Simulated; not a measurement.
# BNH+ (singlet): one geometry, many settings

What do other methods and options give for BNH+ (singlet) at this geometry, and how long do they take?

The runs use an electronic-structure code, Gaussian basis; the settings change from run to run.

17 further runs of the same task are left out: 11 that didn't finish, 6 set aside as unsound or not needed.

## 1. The system

The geometry is a PBE0/def2-TZVP stationary point (not a proven minimum) of the parent state, kept for this charge and spin.

3 atoms, charge 1, spin multiplicity 1.

Atoms are counted from 1 here; the program's logs count them from 0.

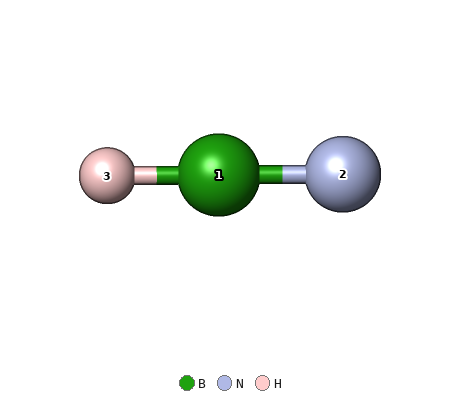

The geometry (boron green, nitrogen light blue, hydrogen pink); atoms are numbered from 1 in the order of the file.

As a file:

```xyz
3

B     0.00000    0.00000    0.04392
N     0.00000    0.00000   -1.26174
H     0.00000    0.00000    1.21782
```

## 2. BCCD/6-31G

File in.yaml:

```yaml
crystal:
  periodic: [false, false, false]
  atoms:
    - {symbol: B, position_ang: [0.000000, 0.000000, 0.043923]}
    - {symbol: N, position_ang: [0.000000, 0.000000, -1.261739]}
    - {symbol: H, position_ang: [0.000000, 0.000000, 1.217815]}
basis:
  gaussian: {orbitals: 6-31G}
total_charge: 1
magnetization: {spin_polarized: false}
hamiltonian: {xc: {name: PBE0}}
correlation: {method: bccd, electrons: all}
output: {forces: true}
```

Command:

```sh
> dft run in.yaml --threads 1 --pin off --events-out ev --progress --plain --max-ram 2393MiB
```

Log:

```text
Functional definition: PBE0
  name "PBE0"
  cite "Adamo & Barone, J. Chem. Phys. 110, 6158 (1999) doi:10.1063/1.478522"
  cite "Perdew, Burke & Ernzerhof, Phys. Rev. Lett. 77, 3865 (1996) doi:10.1103/PhysRevLett.77.3865"
  parent pbe
  parameter a = 0.25
  parameter kappa = 0.804
  parameter beta = 0.06672455060314922
  exchange = (1 - a)*pbe_x(kappa = kappa, mu = beta*pi^2/3) + a*exact_x
  correlation = pbe_c(beta = beta)
290 factors; integrals over basis functions are off by at most 2.0e-4 eV
mean field evaluation 1: about -2159.3542 eV, gradient 3.5e1 eV
mean field evaluation 2: about -2159.3418 eV, gradient 3.5e1 eV
mean field evaluation 4: about -2162.4707 eV, gradient 3.1e0 eV
mean field evaluation 8: about -2162.5002 eV, gradient 1.5e-2 eV
mean field evaluation 16: about -2162.5002 eV, gradient 5.7e-6 eV
mean field -2162.50018924 eV, -79.4704161592 hartree, gradient 5.7e-6 eV, S^2 0.000000; 0 other end points of the search recorded, 0 dependent functions left out; unrestricted orbitals would lower it
unrestricted determinant -2155.44927370 eV, -79.2112997924 hartree, S^2 1.0000
reference -2153.84656717 eV, -79.1524014138 hartree; 6, 6 occupied and 14, 14 virtual orbitals, 290 factors
second order -3.04232222 eV of doubles, -0.13158858 eV of singles
cycle   1  -3.48556870 eV  change   -3.2e-1 eV  update   6.9e-2
cycle   2  -3.67682714 eV  change   -1.9e-1 eV  update   3.0e-2
cycle   3  -3.78517741 eV  change   -1.1e-1 eV  update   1.9e-2
cycle   4  -3.79987138 eV  change   -1.5e-2 eV  update   1.0e-2
cycle   5  -3.80878332 eV  change   -8.9e-3 eV  update   5.9e-3
cycle   6  -3.81255146 eV  change   -3.8e-3 eV  update   3.4e-3
cycle   7  -3.81389426 eV  change   -1.3e-3 eV  update   2.5e-3
cycle   8  -3.81534634 eV  change   -1.5e-3 eV  update   2.1e-3
cycle   9  -3.81561474 eV  change   -2.7e-4 eV  update   1.6e-3
cycle  10  -3.81618963 eV  change   -5.7e-4 eV  update   9.4e-4
cycle  11  -3.81640488 eV  change   -2.2e-4 eV  update   5.6e-4
cycle  12  -3.81661088 eV  change   -2.1e-4 eV  update   2.8e-4
cycle  13  -3.81644980 eV  change    1.6e-4 eV  update   1.4e-4
cycle  14  -3.81642894 eV  change    2.1e-5 eV  update   5.5e-5
cycle  15  -3.81644366 eV  change   -1.5e-5 eV  update   2.0e-5
cycle  16  -3.81644757 eV  change   -3.9e-6 eV  update   7.3e-6
cycle  17  -3.81644961 eV  change   -2.0e-6 eV  update   3.7e-6
cycle  18  -3.81644676 eV  change    2.9e-6 eV  update   2.1e-6
cycle  19  -3.81644417 eV  change    2.6e-6 eV  update   1.3e-6
the calculation of the forces begins
mean field evaluation 32: about -2162.5002 eV, gradient 5.7e-6 eV
Total energy: -2157.66301134 eV, -79.2926531501 hartree
Atom 0 at     0.000000     0.000000     0.043923 Å, force     0.000000    -0.000000     7.602595 eV/Å
Atom 1 at     0.000000     0.000000    -1.261739 Å, force    -0.000000     0.000000    -7.688716 eV/Å
Atom 2 at     0.000000     0.000000     1.217815 Å, force     0.000000    -0.000000     0.086121 eV/Å
Dipole moment:    -0.000000     0.000000     0.544072 e Å
```

Run time: 0.84 s. Hardware: 1 thread of Arm Neoverse V1, shared host.

From the report: correlation -3.8164 eV; largest double amplitude 0.14.

## 3. MRCISD+Q(6,7)/6-31G

Changes to in.yaml since step 2:

```diff
@@ -9,5 +9,3 @@
 total_charge: 1
-magnetization: {spin_polarized: false}
-hamiltonian: {xc: {name: PBE0}}
-correlation: {method: bccd, electrons: all}
-output: {forces: true}
+correlation: {method: fic_mrcisd_q, electrons: outside_noble_gas, active_space: {window: {electrons: 6, orbitals: 7}}}
+accuracy: high
```

The command is unchanged.

Log:

```text
Functional definition: HF
  name "HF"
  cite "Fock, Z. Phys. 61, 126 (1930) doi:10.1007/BF01340294"
  parent pbe
  exchange = exact_x
  correlation = 0
464 factors; integrals over basis functions are off by at most 3.3e-9 eV
mean field evaluation 1: about -2152.7759 eV, gradient 2.1e1 eV
mean field evaluation 2: about -2152.7773 eV, gradient 2.1e1 eV
mean field evaluation 4: about -2153.9964 eV, gradient 1.2e0 eV
mean field evaluation 8: about -2154.0042 eV, gradient 1.0e-3 eV
mean field evaluation 16: about -2154.0042 eV, gradient 2.7e-2 eV
mean field evaluation 32: about -2150.1798 eV, gradient 2.3e0 eV
mean field -2154.00416198 eV, -79.1581929163 hartree, gradient 5.2e-8 eV, S^2 0.000000; 4 other end points of the search recorded, 0 dependent functions left out; unrestricted orbitals would lower it
reference -2154.00416198 eV, -79.1581929163 hartree; 6, 6 occupied and 14, 14 virtual orbitals, 464 factors
state -2156.56777565 eV, -79.2524039810 hartree
contracted CI cycle   1: correlation 0.00000000 eV, 0.0000000000 hartree, residual 7.67e0 eV
contracted CI cycle   2: correlation -1.06054485 eV, -0.0389743042 hartree, residual 1.78e0 eV
contracted CI cycle   3: correlation -1.12121035 eV, -0.0412037205 hartree, residual 5.50e-1 eV
contracted CI cycle   4: correlation -1.12677806 eV, -0.0414083299 hartree, residual 1.68e-1 eV
contracted CI cycle   5: correlation -1.12729932 eV, -0.0414274860 hartree, residual 6.35e-2 eV
contracted CI cycle   6: correlation -1.12738438 eV, -0.0414306119 hartree, residual 2.98e-2 eV
contracted CI cycle   7: correlation -1.12740876 eV, -0.0414315078 hartree, residual 1.69e-2 eV
contracted CI cycle   8: correlation -1.12741606 eV, -0.0414317760 hartree, residual 8.80e-3 eV
contracted CI cycle   9: correlation -1.12741756 eV, -0.0414318310 hartree, residual 3.50e-3 eV
contracted CI cycle  10: correlation -1.12741775 eV, -0.0414318382 hartree, residual 9.91e-4 eV
contracted CI cycle  11: correlation -1.12741777 eV, -0.0414318388 hartree, residual 3.16e-4 eV
contracted CI cycle  12: correlation -1.12741777 eV, -0.0414318389 hartree, residual 1.12e-4 eV
contracted CI cycle  13: correlation -1.12741777 eV, -0.0414318389 hartree, residual 3.77e-5 eV
contracted CI cycle  14: correlation -1.12741777 eV, -0.0414318389 hartree, residual 1.19e-5 eV
contracted CI cycle  15: correlation -1.12741777 eV, -0.0414318389 hartree, residual 3.58e-6 eV
state -2156.56777565 eV, -79.2524039810 hartree; corrected -2157.72532727 eV, -79.2949432184 hartree
state -2155.88507299 eV, -79.2273151209 hartree
contracted CI cycle   1: correlation 0.00000000 eV, 0.0000000000 hartree, residual 1.16e1 eV
contracted CI cycle   2: correlation -1.79136967 eV, -0.0658316212 hartree, residual 2.45e0 eV
contracted CI cycle   3: correlation -1.88562879 eV, -0.0692955798 hartree, residual 6.13e-1 eV
contracted CI cycle   4: correlation -1.89167153 eV, -0.0695176465 hartree, residual 1.82e-1 eV
contracted CI cycle   5: correlation -1.89214730 eV, -0.0695351306 hartree, residual 6.91e-2 eV
contracted CI cycle   6: correlation -1.89222677 eV, -0.0695380510 hartree, residual 2.86e-2 eV
contracted CI cycle   7: correlation -1.89224096 eV, -0.0695385727 hartree, residual 1.45e-2 eV
contracted CI cycle   8: correlation -1.89224407 eV, -0.0695386871 hartree, residual 6.34e-3 eV
contracted CI cycle   9: correlation -1.89224466 eV, -0.0695387088 hartree, residual 2.28e-3 eV
contracted CI cycle  10: correlation -1.89224474 eV, -0.0695387116 hartree, residual 7.78e-4 eV
contracted CI cycle  11: correlation -1.89224475 eV, -0.0695387119 hartree, residual 2.18e-4 eV
contracted CI cycle  12: correlation -1.89224475 eV, -0.0695387120 hartree, residual 6.37e-5 eV
contracted CI cycle  13: correlation -1.89224475 eV, -0.0695387120 hartree, residual 1.70e-5 eV
contracted CI cycle  14: correlation -1.89224475 eV, -0.0695387120 hartree, residual 4.65e-6 eV
contracted CI cycle   1: correlation 0.00000000 eV, 0.0000000000 hartree, residual 1.16e1 eV
contracted CI cycle   2: correlation -1.79136967 eV, -0.0658316212 hartree, residual 2.45e0 eV
contracted CI cycle   3: correlation -1.88562879 eV, -0.0692955798 hartree, residual 6.13e-1 eV
contracted CI cycle   4: correlation -1.89167153 eV, -0.0695176465 hartree, residual 1.82e-1 eV
contracted CI cycle   5: correlation -1.89214730 eV, -0.0695351306 hartree, residual 6.91e-2 eV
contracted CI cycle   6: correlation -1.89222677 eV, -0.0695380510 hartree, residual 2.86e-2 eV
contracted CI cycle   7: correlation -1.89224096 eV, -0.0695385727 hartree, residual 1.45e-2 eV
contracted CI cycle   8: correlation -1.89224407 eV, -0.0695386871 hartree, residual 6.34e-3 eV
contracted CI cycle   9: correlation -1.89224466 eV, -0.0695387088 hartree, residual 2.28e-3 eV
contracted CI cycle  10: correlation -1.89224474 eV, -0.0695387116 hartree, residual 7.78e-4 eV
contracted CI cycle  11: correlation -1.89224475 eV, -0.0695387119 hartree, residual 2.18e-4 eV
contracted CI cycle  12: correlation -1.89224475 eV, -0.0695387120 hartree, residual 6.37e-5 eV
contracted CI cycle  13: correlation -1.89224475 eV, -0.0695387120 hartree, residual 1.70e-5 eV
contracted CI cycle  14: correlation -1.89224475 eV, -0.0695387120 hartree, residual 4.65e-6 eV
state -2155.88507299 eV, -79.2273151209 hartree; corrected -2157.83452215 eV, -79.2989560563 hartree
state -2155.88507299 eV, -79.2273151209 hartree; corrected -2157.83452215 eV, -79.2989560563 hartree
the orbitals are reached from a further start. From the first start the search ends at -2156.56751332 eV, -79.2523943406 hartree
WARN: the results are in doubt because another end's mean lies 0.683 eV lower, and its corrected mean 0.109 eV higher
Total energy: -2157.83452215 eV, -79.2989560563 hartree
In doubt: another end's mean lies 0.683 eV lower, and its corrected mean 0.109 eV higher
```

It took 3.2 s on 1 thread of Arm Neoverse V1, shared host.

From the report: 296 determinants; active occupations 1.98, 1.98, 0.98, 0.98, 0.03, 0.03, 0.02. The program marks this result as in doubt; its last lines say why.

## 4. CCSDT on UHF/6-31++G**

File in.yaml:

```yaml
crystal:
  periodic: [false, false, false]
  atoms:
    - {symbol: B, position_ang: [0.000000, 0.000000, 0.043923]}
    - {symbol: N, position_ang: [0.000000, 0.000000, -1.261739]}
    - {symbol: H, position_ang: [0.000000, 0.000000, 1.217815]}
basis:
  gaussian: {orbitals: "6-31++G**"}
total_charge: 1
magnetization: {spin_polarized: true, initial_magnetization: 0}
correlation: {method: ccsdt, electrons: valence}
scf: {lower_state_search: light}
output: {forces: true}
```

Same command.

Log:

```text
Functional definition: HF
  name "HF"
  cite "Fock, Z. Phys. 61, 126 (1930) doi:10.1007/BF01340294"
  parent pbe
  exchange = exact_x
  correlation = 0
687 factors; integrals over basis functions are off by at most 1.9e-7 eV
mean field evaluation 1: about -2153.7324 eV, gradient 1.7e1 eV
mean field evaluation 2: about -2153.7327 eV, gradient 1.7e1 eV
mean field evaluation 4: about -2155.1711 eV, gradient 1.0e0 eV
mean field evaluation 8: about -2155.1811 eV, gradient 5.4e-4 eV
mean field evaluation 16: about -2156.8371 eV, gradient 9.8e-1 eV
mean field evaluation 32: about -2152.2339 eV, gradient 4.1e0 eV
mean field evaluation 64: about -2155.9491 eV, gradient 2.5e0 eV
mean field evaluation 96: about -2155.2647 eV, gradient 4.0e-4 eV
mean field evaluation 128: about -2155.7393 eV, gradient 6.0e0 eV
mean field evaluation 160: about -2156.8485 eV, gradient 1.9e-6 eV
mean field evaluation 192: about -2156.8485 eV, gradient 3.3e-4 eV
mean field evaluation 224: about -2155.1811 eV, gradient 1.7e-2 eV
mean field evaluation 256: about -2155.2647 eV, gradient 3.4e-2 eV
mean field evaluation 288: about -2155.1825 eV, gradient 5.7e-2 eV
mean field evaluation 320: about -2155.2649 eV, gradient 2.1e-1 eV
mean field evaluation 352: about -2156.8485 eV, gradient 1.3e-2 eV
mean field evaluation 384: about -2155.2638 eV, gradient 1.4e-1 eV
mean field evaluation 416: about -2155.1371 eV, gradient 2.0e0 eV
mean field evaluation 448: about -2155.2647 eV, gradient 2.3e-2 eV
mean field -2156.84854691 eV, -79.2627221345 hartree, gradient 1.7e-6 eV, S^2 1.006060; 15 other end points of the search recorded, 0 dependent functions left out
determinant -2156.84854691 eV, -79.2627221345 hartree, with singles and doubles -2161.75822014 eV, -79.4431492977 hartree
determinant -2155.26473314 eV, -79.2045180520 hartree, with singles and doubles -2160.58800922 eV, -79.4001448397 hartree
determinant -2155.18112596 eV, -79.2014455449 hartree, with singles and doubles -2160.70069769 eV, -79.4042860645 hartree
2 core orbitals not correlated: weight in the atoms' cores, before any rotation towards them, 1.000 or more for the frozen orbitals, at most 0.000 for the correlated occupied ones
reference -2156.84854691 eV, -79.2627221345 hartree; 4, 4 occupied and 38, 38 virtual orbitals, 687 factors
second order -4.01365537 eV of doubles, -0.00000000 eV of singles
cycle   1  -4.57432536 eV  change   -5.6e-1 eV  update   6.4e-2
cycle   2  -4.87123019 eV  change   -3.0e-1 eV  update   3.2e-2
cycle   3  -4.97560874 eV  change   -1.0e-1 eV  update   2.3e-2
cycle   4  -4.99478898 eV  change   -1.9e-2 eV  update   1.9e-2
cycle   5  -5.01281965 eV  change   -1.8e-2 eV  update   1.8e-2
cycle   6  -5.08812915 eV  change   -7.5e-2 eV  update   1.8e-2
cycle   7  -5.35448846 eV  change   -2.7e-1 eV  update   1.7e-2
cycle   8  -5.49386409 eV  change   -1.4e-1 eV  update   9.8e-3
cycle   9  -5.47424520 eV  change    2.0e-2 eV  update   4.4e-3
cycle  10  -5.54608926 eV  change   -7.2e-2 eV  update   3.6e-3
cycle  11  -5.50269706 eV  change    4.3e-2 eV  update   1.8e-3
cycle  12  -5.52375396 eV  change   -2.1e-2 eV  update   1.3e-3
cycle  13  -5.51723019 eV  change    6.5e-3 eV  update   2.7e-4
cycle  14  -5.52112832 eV  change   -3.9e-3 eV  update   2.8e-4
cycle  15  -5.52077761 eV  change    3.5e-4 eV  update   5.3e-5
cycle  16  -5.52140068 eV  change   -6.2e-4 eV  update   5.0e-5
cycle  17  -5.52146239 eV  change   -6.2e-5 eV  update   9.3e-6
cycle  18  -5.52146403 eV  change   -1.6e-6 eV  update   4.5e-6
cycle  19  -5.52146320 eV  change    8.3e-7 eV  update   2.2e-6
cycle  20  -5.52146413 eV  change   -9.3e-7 eV  update   1.0e-6
cycle  21  -5.52146614 eV  change   -2.0e-6 eV  update   4.5e-7
cycle  22  -5.52146377 eV  change    2.4e-6 eV  update   2.6e-7
cycle  23  -5.52146332 eV  change    4.5e-7 eV  update   1.2e-7
WARN: the results are in doubt because among natural orbitals full CI differs from the method by +1.400 eV
the calculation of the forces begins
Total energy: -2162.37001023 eV, -79.4656321689 hartree
Atom 0 at     0.000000     0.000000     0.043923 Å, force    -0.000000    -0.000000     6.705121 eV/Å
Atom 1 at     0.000000     0.000000    -1.261739 Å, force     0.000000     0.000000    -6.567060 eV/Å
Atom 2 at     0.000000     0.000000     1.217815 Å, force    -0.000000    -0.000000    -0.138062 eV/Å
Dipole moment:     0.000000     0.000000     0.624063 e Å
In doubt: among natural orbitals full CI differs from the method by +1.400 eV
```

Wall time 1.8 min (1 thread of Arm Neoverse V1, shared host); peak memory 0.87 GiB.

From the report: ⟨S²⟩ of the determinant 1.006 (pure singlet: 0.00); correlation -5.5215 eV; T1 0.012; largest double amplitude 0.77. The determinant is far from a pure spin state, so its energy mixes those of several spin states (harmless only where they are near-degenerate, as at dissociation). The program marks this result as in doubt; its last lines say why.

## 5. The runs in one table

Where basis and cores are those of an earlier FCI/6-31G run (-2157.8590 eV), and the state is the same kind, the miss against it is given. † marks a result that the program doubts.

| level | correlated | functions | energy (eV) | from FCI (meV) | time |
| --- | --- | --- | --- | --- | --- |
| BCCD/6-31G (on PBE0 orbitals) | all | 20 | -2157.6630 |  | 0.84 s |
| MRCISD+Q(6,7)/6-31G † | outside noble gas | 20 | -2157.8345 | 24.5 | 3.2 s |
| CCSDT on UHF/6-31++G** † | valence | 44 | -2162.3700 |  | 1.8 min |

## 6. Results

```
quantity                                  value
    runs                                      3
quickest  BCCD/6-31G (on PBE0 orbitals), 0.84 s
 slowest      CCSDT on UHF/6-31++G** †, 1.8 min
```

What this shows: Total energies in different bases, with other cores or another treatment of relativity can't be set against each other. CCSDT on UHF/6-31++G** † took 127 times as long as BCCD/6-31G (on PBE0 orbitals); the jobs differ in more than the method.
